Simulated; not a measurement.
**PH2+ (singlet): B2PLYP, RKS PBE0, RPA-PBE over a scan of the distance P1–H3, cc-pVDZ**

How well do these functionals follow the top wave-function level for PH2+ (singlet) over a scan of the distance P1–H3?

Program: an electronic-structure code, Gaussian basis. Level of theory: cc-pVDZ, all electrons in the functionals, frozen cores in the correlation of double hybrids and RPA. These are calculated values, not measurements.

To be run: B2PLYP, RKS PBE0, RPA-PBE, at 1.154 Å; 1.281 Å; 1.429 Å; 1.538 Å; 1.754 Å; 1.929 Å; 2.275 Å; 2.591 Å; 3.076 Å; 3.937 Å; 4.902 Å.

9 further runs of the same task are left out: 9 that didn't finish. Runs told in other sessions of the task aren't counted.

## Step 1: The system

The geometry derives from a PBE0/def2-TZVP stationary point (not a proven minimum). One bond is set to the value named and the two fragments are kept rigid.

3 atoms, charge 1, spin multiplicity 1.

Atoms are counted from 1 here; the program's logs count them from 0.

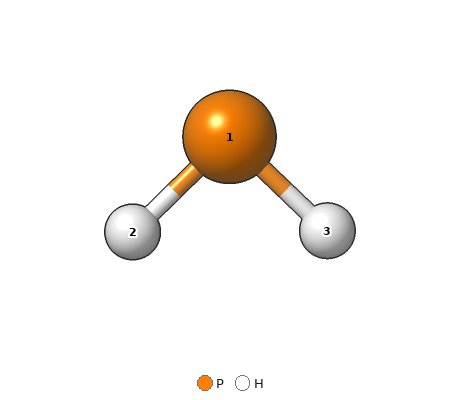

The geometry (phosphorus orange, hydrogen white); atoms are numbered from 1 in the order of the file.

No dispersion term is added.

The geometry shown and the zero of energy belong to the point 1.429 Å. The yardstick, FCI, and other wave-function levels (R restricted, U unrestricted, valence and pair active spaces) come from earlier runs.

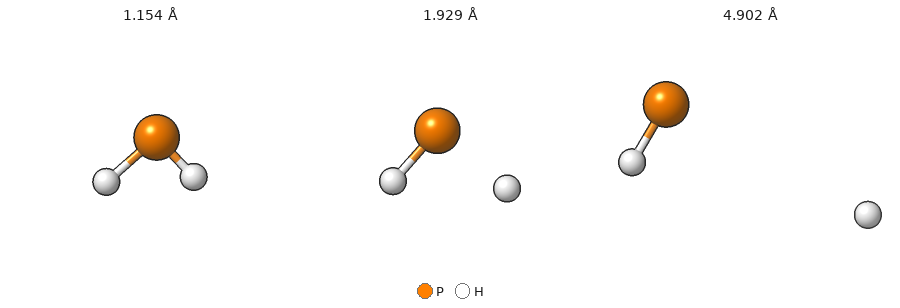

Three points of the scan; sticks are drawn by distance.

## Step 2: B2PLYP, 1.154 Å

Contents of in.yaml:

```yaml
crystal:
  periodic: [false, false, false]
  atoms:
    - {symbol: P, position_ang: [0.000000, -0.054969, 0.006033]}
    - {symbol: H, position_ang: [0.000000, 0.940426, -1.019523]}
    - {symbol: H, position_ang: [0.000000, 0.748763, 0.834122]}
basis:
  gaussian: {orbitals: cc-pVDZ}
total_charge: 1
magnetization: {spin_polarized: true, initial_magnetization: 0}
hamiltonian: {xc: {name: B2PLYP}}
correlation: {electrons: outside_noble_gas}
```

Launch:

```
> dft run in.yaml --threads 1 --pin off --events-out ev --progress --plain --max-ram 2393MiB
```

The program printed, cut to the lines that bear on the results:

```text
Functional definition: B2PLYP
  name "B2PLYP"
  cite "Grimme, J. Chem. Phys. 124, 034108 (2006) doi:10.1063/1.2148954"
  cite "Becke, Phys. Rev. A 38, 3098 (1988) doi:10.1103/PhysRevA.38.3098"
  cite "Lee, Yang & Parr, Phys. Rev. B 37, 785 (1988) doi:10.1103/PhysRevB.37.785"
[...]
279 factors; integrals over basis functions are off by at most 1.3e-3 eV
[...]
mean field -9304.30161022 eV, -341.9267774936 hartree, gradient 3.3e-6 eV, S^2 0.179575; 4 other end points of the search recorded, 0 dependent functions left out
5 core orbitals not correlated: weight in the atoms' cores, before any rotation towards them, 1.000 or more for the frozen orbitals, at most 0.000 for the correlated occupied ones
reference -9304.30170922 eV, -341.9267811317 hartree; 3, 3 occupied and 20, 20 virtual orbitals, 279 factors
second order -3.08857087 eV of doubles, -0.00000000 eV of singles
Total energy: -9305.13562336 eV, -341.9574269110 hartree
```

It took 0.93 s on 1 thread of Arm Neoverse V2, shared host.

From the report: ⟨S²⟩ of the determinant 0.180 (pure singlet: 0.00).

## Step 3: B2PLYP, 1.281 Å

Contents of in.yaml:

```yaml
crystal:
  periodic: [false, false, false]
  atoms:
    - {symbol: P, position_ang: [0.000000, -0.057672, 0.003249]}
    - {symbol: H, position_ang: [0.000000, 0.937723, -1.022307]}
    - {symbol: H, position_ang: [0.000000, 0.834513, 0.922470]}
basis:
  gaussian: {orbitals: cc-pVDZ}
total_charge: 1
magnetization: {spin_polarized: true, initial_magnetization: 0}
hamiltonian: {xc: {name: B2PLYP}}
correlation: {electrons: outside_noble_gas}
```

The command is unchanged.

The program printed, cut to the lines that bear on the results:

```text
Functional definition: B2PLYP
  name "B2PLYP"
  cite "Grimme, J. Chem. Phys. 124, 034108 (2006) doi:10.1063/1.2148954"
  cite "Becke, Phys. Rev. A 38, 3098 (1988) doi:10.1103/PhysRevA.38.3098"
  cite "Lee, Yang & Parr, Phys. Rev. B 37, 785 (1988) doi:10.1103/PhysRevB.37.785"
[...]
279 factors; integrals over basis functions are off by at most 1.3e-3 eV
[...]
mean field -9305.30661856 eV, -341.9637108688 hartree, gradient 2.0e-6 eV, S^2 0.155043; 4 other end points of the search recorded, 0 dependent functions left out
5 core orbitals not correlated: weight in the atoms' cores, before any rotation towards them, 1.000 or more for the frozen orbitals, at most 0.000 for the correlated occupied ones
reference -9305.30671828 eV, -341.9637145335 hartree; 3, 3 occupied and 20, 20 virtual orbitals, 279 factors
second order -3.13947708 eV of doubles, -0.00000000 eV of singles
Total energy: -9306.15437710 eV, -341.9948654203 hartree
```

It took 0.93 s on 1 thread of Arm Neoverse V2, shared host.

From the report: ⟨S²⟩ of the determinant 0.155 (pure singlet: 0.00).

## Step 4: B2PLYP, 1.429 Å

Contents of in.yaml:

```yaml
crystal:
  periodic: [false, false, false]
  atoms:
    - {symbol: P, position_ang: [0.000000, -0.060825, 0.000000]}
    - {symbol: H, position_ang: [0.000000, 0.934570, -1.025556]}
    - {symbol: H, position_ang: [0.000000, 0.934568, 1.025558]}
basis:
  gaussian: {orbitals: cc-pVDZ}
total_charge: 1
magnetization: {spin_polarized: true, initial_magnetization: 0}
hamiltonian: {xc: {name: B2PLYP}}
correlation: {electrons: outside_noble_gas}
```

Same command.

The program printed, cut to the lines that bear on the results:

```text
Functional definition: B2PLYP
  name "B2PLYP"
  cite "Grimme, J. Chem. Phys. 124, 034108 (2006) doi:10.1063/1.2148954"
  cite "Becke, Phys. Rev. A 38, 3098 (1988) doi:10.1103/PhysRevA.38.3098"
  cite "Lee, Yang & Parr, Phys. Rev. B 37, 785 (1988) doi:10.1103/PhysRevB.37.785"
[...]
282 factors; integrals over basis functions are off by at most 8.7e-4 eV
[...]
mean field -9305.61651464 eV, -341.9750993394 hartree, gradient 3.0e-6 eV, S^2 0.134115; 4 other end points of the search recorded, 0 dependent functions left out
5 core orbitals not correlated: weight in the atoms' cores, before any rotation towards them, 1.000 or more for the frozen orbitals, at most 0.000 for the correlated occupied ones
reference -9305.61661506 eV, -341.9751030298 hartree; 3, 3 occupied and 20, 20 virtual orbitals, 282 factors
second order -3.20850887 eV of doubles, -0.00000000 eV of singles
Total energy: -9306.48291245 eV, -342.0069388719 hartree
```

Wall time 0.99 s (1 thread of Arm Neoverse V2, shared host).

From the report: ⟨S²⟩ of the determinant 0.134 (pure singlet: 0.00).

## Step 5: B2PLYP, 1.538 Å

Contents of in.yaml:

```yaml
crystal:
  periodic: [false, false, false]
  atoms:
    - {symbol: P, position_ang: [0.000000, -0.063140, -0.002386]}
    - {symbol: H, position_ang: [0.000000, 0.932255, -1.027942]}
    - {symbol: H, position_ang: [0.000000, 1.008038, 1.101254]}
basis:
  gaussian: {orbitals: cc-pVDZ}
total_charge: 1
magnetization: {spin_polarized: true, initial_magnetization: 0}
hamiltonian: {xc: {name: B2PLYP}}
correlation: {electrons: outside_noble_gas}
```

The command is unchanged.

The program printed, cut to the lines that bear on the results:

```text
Functional definition: B2PLYP
  name "B2PLYP"
  cite "Grimme, J. Chem. Phys. 124, 034108 (2006) doi:10.1063/1.2148954"
  cite "Becke, Phys. Rev. A 38, 3098 (1988) doi:10.1103/PhysRevA.38.3098"
  cite "Lee, Yang & Parr, Phys. Rev. B 37, 785 (1988) doi:10.1103/PhysRevB.37.785"
[...]
279 factors; integrals over basis functions are off by at most 1.4e-3 eV
[...]
mean field -9305.51014120 eV, -341.9711901878 hartree, gradient 5.0e-6 eV, S^2 0.124679; 4 other end points of the search recorded, 0 dependent functions left out
5 core orbitals not correlated: weight in the atoms' cores, before any rotation towards them, 1.000 or more for the frozen orbitals, at most 0.000 for the correlated occupied ones
reference -9305.51024234 eV, -341.9711939047 hartree; 3, 3 occupied and 20, 20 virtual orbitals, 279 factors
second order -3.26405300 eV of doubles, -0.00000000 eV of singles
Total energy: -9306.39153666 eV, -342.0035808733 hartree
```

It took 1 s on 1 thread of Arm Neoverse V2, shared host.

From the report: ⟨S²⟩ of the determinant 0.125 (pure singlet: 0.00).

From 1.429 Å: +2.1 kcal/mol.

## Step 6: B2PLYP, 1.754 Å

Contents of in.yaml:

```yaml
crystal:
  periodic: [false, false, false]
  atoms:
    - {symbol: P, position_ang: [0.000000, -0.067737, -0.007121]}
    - {symbol: H, position_ang: [0.000000, 0.927658, -1.032677]}
    - {symbol: H, position_ang: [0.000000, 1.153880, 1.251516]}
basis:
  gaussian: {orbitals: cc-pVDZ}
total_charge: 1
magnetization: {spin_polarized: true, initial_magnetization: 0}
hamiltonian: {xc: {name: B2PLYP}}
correlation: {electrons: outside_noble_gas}
```

The command is unchanged.

The program printed, cut to the lines that bear on the results:

```text
Functional definition: B2PLYP
  name "B2PLYP"
  cite "Grimme, J. Chem. Phys. 124, 034108 (2006) doi:10.1063/1.2148954"
  cite "Becke, Phys. Rev. A 38, 3098 (1988) doi:10.1103/PhysRevA.38.3098"
  cite "Lee, Yang & Parr, Phys. Rev. B 37, 785 (1988) doi:10.1103/PhysRevB.37.785"
[...]
283 factors; integrals over basis functions are off by at most 1.2e-3 eV
[...]
mean field -9304.90497160 eV, -341.9489506151 hartree, gradient 8.0e-6 eV, S^2 0.123131; 4 other end points of the search recorded, 0 dependent functions left out
5 core orbitals not correlated: weight in the atoms' cores, before any rotation towards them, 1.000 or more for the frozen orbitals, at most 0.000 for the correlated occupied ones
reference -9304.90507371 eV, -341.9489543676 hartree; 3, 3 occupied and 20, 20 virtual orbitals, 283 factors
second order -3.38649178 eV of doubles, -0.00000000 eV of singles
Total energy: -9305.81942649 eV, -341.9825562126 hartree
```

Wall time 1 s (1 thread of Arm Neoverse V2, shared host).

From the report: ⟨S²⟩ of the determinant 0.123 (pure singlet: 0.00).

From 1.429 Å: +15.3 kcal/mol.

## Step 7: B2PLYP, 1.929 Å

Contents of in.yaml:

```yaml
crystal:
  periodic: [false, false, false]
  atoms:
    - {symbol: P, position_ang: [0.000000, -0.071461, -0.010958]}
    - {symbol: H, position_ang: [0.000000, 0.923934, -1.036514]}
    - {symbol: H, position_ang: [0.000000, 1.272039, 1.373256]}
basis:
  gaussian: {orbitals: cc-pVDZ}
total_charge: 1
magnetization: {spin_polarized: true, initial_magnetization: 0}
hamiltonian: {xc: {name: B2PLYP}}
correlation: {electrons: outside_noble_gas}
```

The command is unchanged.

The program printed, cut to the lines that bear on the results:

```text
Functional definition: B2PLYP
  name "B2PLYP"
  cite "Grimme, J. Chem. Phys. 124, 034108 (2006) doi:10.1063/1.2148954"
  cite "Becke, Phys. Rev. A 38, 3098 (1988) doi:10.1103/PhysRevA.38.3098"
  cite "Lee, Yang & Parr, Phys. Rev. B 37, 785 (1988) doi:10.1103/PhysRevB.37.785"
[...]
284 factors; integrals over basis functions are off by at most 6.1e-4 eV
[...]
mean field -9304.26686826 eV, -341.9255007500 hartree, gradient 3.3e-6 eV, S^2 0.142547; 6 other end points of the search recorded, 0 dependent functions left out
5 core orbitals not correlated: weight in the atoms' cores, before any rotation towards them, 1.000 or more for the frozen orbitals, at most 0.000 for the correlated occupied ones
reference -9304.26696999 eV, -341.9255044886 hartree; 3, 3 occupied and 20, 20 virtual orbitals, 284 factors
second order -3.50027860 eV of doubles, -0.00000000 eV of singles
Total energy: -9305.21204521 eV, -341.9602353624 hartree
```

Wall time 1.1 s (1 thread of Arm Neoverse V2, shared host).

From the report: ⟨S²⟩ of the determinant 0.143 (pure singlet: 0.00).

From 1.429 Å: +29.3 kcal/mol.

## Step 8: B2PLYP, 2.275 Å

Contents of in.yaml:

```yaml
crystal:
  periodic: [false, false, false]
  atoms:
    - {symbol: P, position_ang: [0.000000, -0.078824, -0.018544]}
    - {symbol: H, position_ang: [0.000000, 0.916571, -1.044100]}
    - {symbol: H, position_ang: [0.000000, 1.505657, 1.613953]}
basis:
  gaussian: {orbitals: cc-pVDZ}
total_charge: 1
magnetization: {spin_polarized: true, initial_magnetization: 0}
hamiltonian: {xc: {name: B2PLYP}}
correlation: {electrons: outside_noble_gas}
```

The command is unchanged.

The program printed, cut to the lines that bear on the results:

```text
Functional definition: B2PLYP
  name "B2PLYP"
  cite "Grimme, J. Chem. Phys. 124, 034108 (2006) doi:10.1063/1.2148954"
  cite "Becke, Phys. Rev. A 38, 3098 (1988) doi:10.1103/PhysRevA.38.3098"
  cite "Lee, Yang & Parr, Phys. Rev. B 37, 785 (1988) doi:10.1103/PhysRevB.37.785"
[...]
281 factors; integrals over basis functions are off by at most 1.2e-3 eV
[...]
mean field -9303.15366179 eV, -341.8845911666 hartree, gradient 1.0e-6 eV, S^2 0.508665; 10 other end points of the search recorded, 0 dependent functions left out
5 core orbitals not correlated: weight in the atoms' cores, before any rotation towards them, 1.000 or more for the frozen orbitals, at most 0.000 for the correlated occupied ones
reference -9303.15376713 eV, -341.8845950379 hartree; 3, 3 occupied and 20, 20 virtual orbitals, 281 factors
second order -3.06451343 eV of doubles, -0.00000000 eV of singles
Total energy: -9303.98118576 eV, -341.9150021115 hartree
```

It took 2 s on 1 thread of Arm Neoverse V2, shared host.

From the report: ⟨S²⟩ of the determinant 0.509 (pure singlet: 0.00). The determinant of B2PLYP (⟨S²⟩ 0.51) is far from a pure spin state, so its energy mixes those of several spin states; that is harmless only where they are near-degenerate.

From 1.429 Å: +57.7 kcal/mol.

## Step 9: B2PLYP, 2.591 Å

Contents of in.yaml:

```yaml
crystal:
  periodic: [false, false, false]
  atoms:
    - {symbol: P, position_ang: [0.000000, -0.085548, -0.025472]}
    - {symbol: H, position_ang: [0.000000, 0.909847, -1.051028]}
    - {symbol: H, position_ang: [0.000000, 1.719018, 1.833781]}
basis:
  gaussian: {orbitals: cc-pVDZ}
total_charge: 1
magnetization: {spin_polarized: true, initial_magnetization: 0}
hamiltonian: {xc: {name: B2PLYP}}
correlation: {electrons: outside_noble_gas}
```

Same command.

The program printed, cut to the lines that bear on the results:

```text
Functional definition: B2PLYP
  name "B2PLYP"
  cite "Grimme, J. Chem. Phys. 124, 034108 (2006) doi:10.1063/1.2148954"
  cite "Becke, Phys. Rev. A 38, 3098 (1988) doi:10.1103/PhysRevA.38.3098"
  cite "Lee, Yang & Parr, Phys. Rev. B 37, 785 (1988) doi:10.1103/PhysRevB.37.785"
[...]
282 factors; integrals over basis functions are off by at most 6.4e-4 eV
[...]
mean field -9302.68963243 eV, -341.8675384024 hartree, gradient 4.8e-6 eV, S^2 0.835154; 10 other end points of the search recorded, 0 dependent functions left out
5 core orbitals not correlated: weight in the atoms' cores, before any rotation towards them, 1.000 or more for the frozen orbitals, at most 0.000 for the correlated occupied ones
reference -9302.68974408 eV, -341.8675425054 hartree; 3, 3 occupied and 20, 20 virtual orbitals, 282 factors
second order -2.67324109 eV of doubles, -0.00000000 eV of singles
Total energy: -9303.41151918 eV, -341.8940672509 hartree
```

Run time: 2.1 s. Hardware: 1 thread of Arm Neoverse V2, shared host.

From the report: ⟨S²⟩ of the determinant 0.835 (pure singlet: 0.00). The determinant of B2PLYP (⟨S²⟩ 0.84) is far from a pure spin state, so its energy mixes those of several spin states; that is harmless only where they are near-degenerate.

From 1.429 Å: +70.8 kcal/mol.

## Step 10: B2PLYP, 3.076 Å

Contents of in.yaml:

```yaml
crystal:
  periodic: [false, false, false]
  atoms:
    - {symbol: P, position_ang: [0.000000, -0.095868, -0.036105]}
    - {symbol: H, position_ang: [0.000000, 0.899527, -1.061661]}
    - {symbol: H, position_ang: [0.000000, 2.046488, 2.171174]}
basis:
  gaussian: {orbitals: cc-pVDZ}
total_charge: 1
magnetization: {spin_polarized: true, initial_magnetization: 0}
hamiltonian: {xc: {name: B2PLYP}}
correlation: {electrons: outside_noble_gas}
```

Launched as before.

The program printed, cut to the lines that bear on the results:

```text
Functional definition: B2PLYP
  name "B2PLYP"
  cite "Grimme, J. Chem. Phys. 124, 034108 (2006) doi:10.1063/1.2148954"
  cite "Becke, Phys. Rev. A 38, 3098 (1988) doi:10.1103/PhysRevA.38.3098"
  cite "Lee, Yang & Parr, Phys. Rev. B 37, 785 (1988) doi:10.1103/PhysRevB.37.785"
[...]
283 factors; integrals over basis functions are off by at most 6.4e-4 eV
[...]
mean field -9302.42052810 eV, -341.8576490004 hartree, gradient 2.4e-10 eV, S^2 1.013794; 11 other end points of the search recorded, 0 dependent functions left out
5 core orbitals not correlated: weight in the atoms' cores, before any rotation towards them, 1.000 or more for the frozen orbitals, at most 0.000 for the correlated occupied ones
reference -9302.42065416 eV, -341.8576536334 hartree; 3, 3 occupied and 20, 20 virtual orbitals, 283 factors
second order -2.52995450 eV of doubles, -0.00000000 eV of singles
Total energy: -9303.10374188 eV, -341.8827566439 hartree
```

Wall time 3.9 s (1 thread of Arm Neoverse V2, shared host).

From the report: ⟨S²⟩ of the determinant 1.014 (pure singlet: 0.00). The determinant of B2PLYP (⟨S²⟩ 1.01) is far from a pure spin state, so its energy mixes those of several spin states; that is harmless only where they are near-degenerate.

From 1.429 Å: +77.9 kcal/mol.

## Step 11: B2PLYP, 3.937 Å

Contents of in.yaml:

```yaml
crystal:
  periodic: [false, false, false]
  atoms:
    - {symbol: P, position_ang: [0.000000, -0.114190, -0.054982]}
    - {symbol: H, position_ang: [0.000000, 0.881205, -1.080538]}
    - {symbol: H, position_ang: [0.000000, 2.627831, 2.770135]}
basis:
  gaussian: {orbitals: cc-pVDZ}
total_charge: 1
magnetization: {spin_polarized: true, initial_magnetization: 0}
hamiltonian: {xc: {name: B2PLYP}}
correlation: {electrons: outside_noble_gas}
```

The command is unchanged.

The program printed, cut to the lines that bear on the results:

```text
Functional definition: B2PLYP
  name "B2PLYP"
  cite "Grimme, J. Chem. Phys. 124, 034108 (2006) doi:10.1063/1.2148954"
  cite "Becke, Phys. Rev. A 38, 3098 (1988) doi:10.1103/PhysRevA.38.3098"
  cite "Lee, Yang & Parr, Phys. Rev. B 37, 785 (1988) doi:10.1103/PhysRevB.37.785"
[...]
281 factors; integrals over basis functions are off by at most 6.5e-4 eV
[...]
mean field -9302.26512079 eV, -341.8519378871 hartree, gradient 8.1e-10 eV, S^2 1.006483; 11 other end points of the search recorded, 0 dependent functions left out
5 core orbitals not correlated: weight in the atoms' cores, before any rotation towards them, 1.000 or more for the frozen orbitals, at most 0.000 for the correlated occupied ones
reference -9302.26526215 eV, -341.8519430822 hartree; 3, 3 occupied and 20, 20 virtual orbitals, 281 factors
second order -2.48882517 eV of doubles, -0.00000000 eV of singles
Total energy: -9302.93724495 eV, -341.8766379945 hartree
```

Run time: 3.7 s. Hardware: 1 thread of Arm Neoverse V2, shared host.

From the report: ⟨S²⟩ of the determinant 1.006 (pure singlet: 0.00). The determinant of B2PLYP (⟨S²⟩ 1.01) is far from a pure spin state, so its energy mixes those of several spin states; that is harmless only where they are near-degenerate.

From 1.429 Å: +81.8 kcal/mol.

## Step 12: B2PLYP, 4.902 Å

Contents of in.yaml:

```yaml
crystal:
  periodic: [false, false, false]
  atoms:
    - {symbol: P, position_ang: [0.000000, -0.134725, -0.076139]}
    - {symbol: H, position_ang: [0.000000, 0.860670, -1.101695]}
    - {symbol: H, position_ang: [0.000000, 3.279395, 3.441444]}
basis:
  gaussian: {orbitals: cc-pVDZ}
total_charge: 1
magnetization: {spin_polarized: true, initial_magnetization: 0}
hamiltonian: {xc: {name: B2PLYP}}
correlation: {electrons: outside_noble_gas}
```

The command is unchanged.

The program printed, cut to the lines that bear on the results:

```text
Functional definition: B2PLYP
  name "B2PLYP"
  cite "Grimme, J. Chem. Phys. 124, 034108 (2006) doi:10.1063/1.2148954"
  cite "Becke, Phys. Rev. A 38, 3098 (1988) doi:10.1103/PhysRevA.38.3098"
  cite "Lee, Yang & Parr, Phys. Rev. B 37, 785 (1988) doi:10.1103/PhysRevB.37.785"
[...]
280 factors; integrals over basis functions are off by at most 6.5e-4 eV
[...]
mean field -9302.23420272 eV, -341.8508016693 hartree, gradient 4.7e-11 eV, S^2 1.006201; 11 other end points of the search recorded, 0 dependent functions left out
5 core orbitals not correlated: weight in the atoms' cores, before any rotation towards them, 1.000 or more for the frozen orbitals, at most 0.000 for the correlated occupied ones
reference -9302.23435626 eV, -341.8508073116 hartree; 3, 3 occupied and 20, 20 virtual orbitals, 280 factors
second order -2.47085520 eV of doubles, -0.00000000 eV of singles
Total energy: -9302.90148716 eV, -341.8753239202 hartree
```

Wall time 4.2 s (1 thread of Arm Neoverse V2, shared host).

From the report: ⟨S²⟩ of the determinant 1.006 (pure singlet: 0.00). The determinant of B2PLYP (⟨S²⟩ 1.01) is far from a pure spin state, so its energy mixes those of several spin states; that is harmless only where they are near-degenerate.

From 1.429 Å: +82.6 kcal/mol.

## Step 13: RKS PBE0, 1.154 Å

Contents of in.yaml:

```yaml
crystal:
  periodic: [false, false, false]
  atoms:
    - {symbol: P, position_ang: [0.000000, -0.054969, 0.006033]}
    - {symbol: H, position_ang: [0.000000, 0.940426, -1.019523]}
    - {symbol: H, position_ang: [0.000000, 0.748763, 0.834122]}
basis:
  gaussian: {orbitals: cc-pVDZ}
total_charge: 1
hamiltonian: {xc: {name: PBE0}}
```

Launched as before.

The program printed, cut to the lines that bear on the results:

```text
Functional definition: PBE0
  name "PBE0"
  cite "Adamo & Barone, J. Chem. Phys. 110, 6158 (1999) doi:10.1063/1.478522"
  cite "Perdew, Burke & Ernzerhof, Phys. Rev. Lett. 77, 3865 (1996) doi:10.1103/PhysRevLett.77.3865"
  parent pbe
[...]
279 factors; integrals over basis functions are off by at most 1.3e-3 eV
[...]
mean field -9304.99532774 eV, -341.9522711422 hartree, gradient 1.1e-5 eV, S^2 0.000000; 0 other end points of the search recorded, 0 dependent functions left out
reference -9304.99534381 eV, -341.9522717328 hartree; 8, 8 occupied and 20, 20 virtual orbitals, 279 factors
Total energy: -9304.99534381 eV, -341.9522717328 hartree
```

It took 0.24 s on 1 thread of Arm Neoverse V2, shared host.

(Part 1 of 3 ends here.)
